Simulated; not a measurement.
**Single-point calculation of CH8BNOSi**

CH8BNOSi, SMILES CNB[SiH2]O, computed with RKS r2SCAN/cc-pVTZ-DK.

Some settings of this run were made unusual or wrong on purpose. The geometry comes from this level: PBE0-D4/def2-TZVP. Figures and captions count atoms from 1; the log counts them from 0 in places.

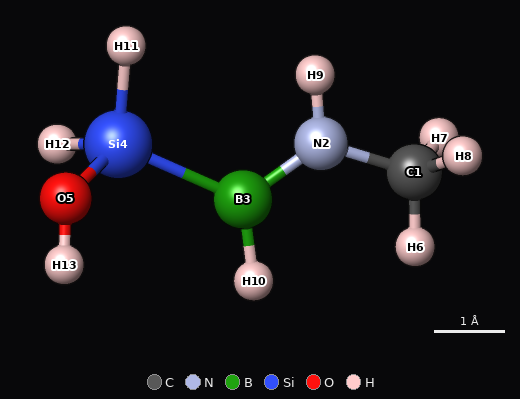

Figure 1. The structure (ball-and-stick view, seen at a tilt; atoms are numbered from 1 in the order of the input).

The input:
```yaml
crystal:
  periodic: [false, false, false]
  atoms:
    - {symbol: C, position_ang: [-1.557810, 1.134548, 1.402097]}
    - {symbol: N, position_ang: [-0.619520, 0.182245, 0.849453]}
    - {symbol: B, position_ang: [-0.079720, 0.182368, -0.424732]}
    - {symbol: Si, position_ang: [1.194297, -1.270452, -0.998465]}
    - {symbol: O, position_ang: [2.602609, -0.676280, -1.650131]}
    - {symbol: H, position_ang: [-1.783731, 1.887460, 0.647926]}
    - {symbol: H, position_ang: [-2.492136, 0.647734, 1.697415]}
    - {symbol: H, position_ang: [-1.143053, 1.636072, 2.281581]}
    - {symbol: H, position_ang: [-0.355071, -0.542825, 1.500511]}
    - {symbol: H, position_ang: [-0.412255, 1.076165, -1.159453]}
    - {symbol: H, position_ang: [1.635137, -2.112983, 0.151411]}
    - {symbol: H, position_ang: [0.523305, -2.189489, -1.972092]}
    - {symbol: H, position_ang: [2.508448, 0.010739, -2.310723]}
basis:
  gaussian: {orbitals: cc-pVTZ-DK, final_grid: {core_spheres: 1, valence_spheres: 1, degree: 1}}
hamiltonian: {xc: {name: r2SCAN}}
scf: {lower_state_search: off}
output: {forces: true}
```

Machine: 4 threads of Arm Neoverse N1, 23 GiB of memory available, shared host.

Launched with:
```bash
dft run in.yaml --threads 4 --pin off --events-out ev --progress --plain --max-ram 10444MiB
```

Log:
```
Functional definition: r2SCAN
  name "r2SCAN"
  cite "Furness, Kaplan, Ning, Perdew & Sun, J. Phys. Chem. Lett. 11, 8208 (2020) doi:10.1021/acs.jpclett.0c02405"
  cite "Furness, Kaplan, Ning, Perdew & Sun, J. Phys. Chem. Lett. 11, 9248 (2020) doi:10.1021/acs.jpclett.0c03077"
  parent r2scan
  parameter k0 = 0.174
  parameter k1 = 0.065
  parameter a1 = 4.9479
  exchange = r2scan_x(k0 = k0, k1 = k1, a1 = a1)
  correlation = r2scan_c
these checks for a lower state are left out or cut short: stability, starts, cluster_reference, orbital_swaps, neighbouring_geometries, increment
1472 factors; their error is unknown
mean field evaluation 1: about -13265.9458 eV, gradient 8.0e1 eV
mean field evaluation 2: about -13236.7044 eV, gradient 1.4e2 eV
mean field evaluation 4: about -13277.8985 eV, gradient 7.4e0 eV
mean field evaluation 8: about -13222.2204 eV, gradient 3.3e2 eV
mean field evaluation 16: about -13557.0844 eV, gradient 4.5e1 eV
a density is far from that of the atoms, so the factors are made again for it
2609 factors; integrals over basis functions are off by at most 1.5e-4 eV
mean field evaluation 32: about -12704.0340 eV, gradient 4.4e2 eV
mean field -13595.84969651 eV, -499.6382607489 hartree, gradient 2.0e-6 eV, S^2 0.000000; 0 other end points of the search recorded, 0 dependent functions left out
the calculation of the forces begins
reference -13595.84978541 eV, -499.6382640157 hartree; 24, 24 occupied and 242, 242 virtual orbitals, 2609 factors
Total energy: -13595.84978541 eV, -499.6382640157 hartree
Relativity: scalar
Atom 0 at    -1.557810     1.134548     1.402097 Å, force     2.344461  -112.910024    15.259962 eV/Å
Atom 1 at    -0.619520     0.182245     0.849453 Å, force   -62.427164   155.118640   -62.679002 eV/Å
Atom 2 at    -0.079720     0.182368    -0.424732 Å, force    22.317383   -85.066921   -46.357782 eV/Å
Atom 3 at     1.194297    -1.270452    -0.998465 Å, force     1.267778    30.323221    98.128003 eV/Å
Atom 4 at     2.602609    -0.676280    -1.650131 Å, force   -13.234260    34.059445  -122.426541 eV/Å
Atom 5 at    -1.783731     1.887460     0.647926 Å, force    49.880831   -30.661975   -16.336743 eV/Å
Atom 6 at    -2.492136     0.647734     1.697415 Å, force    29.112935    39.188417   -22.979472 eV/Å
Atom 7 at    -1.143053     1.636072     2.281581 Å, force   -19.379085   -13.183810     1.590093 eV/Å
Atom 8 at    -0.355071    -0.542825     1.500511 Å, force   -11.487465    -2.245035    -6.854245 eV/Å
Atom 9 at    -0.412255     1.076165    -1.159453 Å, force    11.184900    12.874506    93.128913 eV/Å
Atom 10 at     1.635137    -2.112983     0.151411 Å, force    -7.998877   -26.697355    16.244177 eV/Å
Atom 11 at     0.523305    -2.189489    -1.972092 Å, force     1.449713     8.767391    27.488482 eV/Å
Atom 12 at     2.508448     0.010739    -2.310723 Å, force    -3.031150    -9.566499    25.794157 eV/Å
Dipole moment:    -0.818302     0.530868     1.395327 e Å
Checks for a lower state left out: stability, starts, cluster_reference, orbital_swaps, neighbouring_geometries, increment
```

Outcome:

| quantity | value |
| --- | --- |
| outcome | converged |
| total energy | −13595.8498 eV |
| largest force (length of the vector) | 178.571 eV/Å |
| dipole moment | 8.18 D |
| wall time | 26 s (CPU time 94 s) |
| peak memory | 0.91 GiB |

What went wrong:

The input was spoiled on purpose: grid. The program still converged, but the numbers can't be taken as results for the intended system.
